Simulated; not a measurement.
# Phonon branches of NaF

Villiaumite (NaF) in the cubic space group Fm3̄m, a = 4.502 Å. The plot shows phonons computed with LDA by finite displacements in a 4 × 4 × 4 supercell (a plane-wave cutoff of 420 eV and 8 × 8 × 8 k-points for the unit cell), at the computed lattice constants.

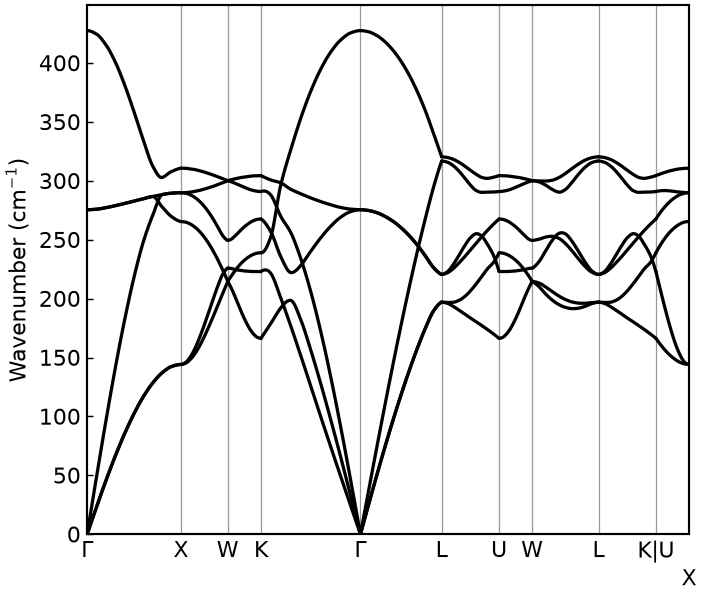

**Which of the acoustic branches coincide along a line from Γ?** Along Γ–X, for example, the two lowest branches coincide: they are the transverse acoustic pair, which reaches 144 cm⁻¹ at X.

**What do the slopes of the acoustic branches at Γ tell?** The slopes of the acoustic branches next to Γ give speeds of sound towards X of 3.1 km/s for the two transverse waves and 6.6 km/s for the longitudinal one.

**What is the highest frequency on the path, in cm⁻¹ and in THz?** 428 cm⁻¹, which is 12.82 THz.

**How many atoms does the primitive cell hold, judging by the number of branches?** Two: there are 6 branches, three for each atom.

The LO–TO splitting is included. It puts the highest mode at Γ, approached from X, at 428 cm⁻¹; without it all modes there would lie at 275 cm⁻¹ or below.

The run (finite-displacement phonons and thermal conductivity, LDA, NaF, 2 atoms in the unit cell, k-mesh 8×8×8, cutoff 420 eV, supercell 4×4×4, third-order supercell 4×4×4, dense mesh 23×23×23) took 3.4 min on 1 × NVIDIA GB200 with 18 threads of Arm Neoverse V2, shared host.
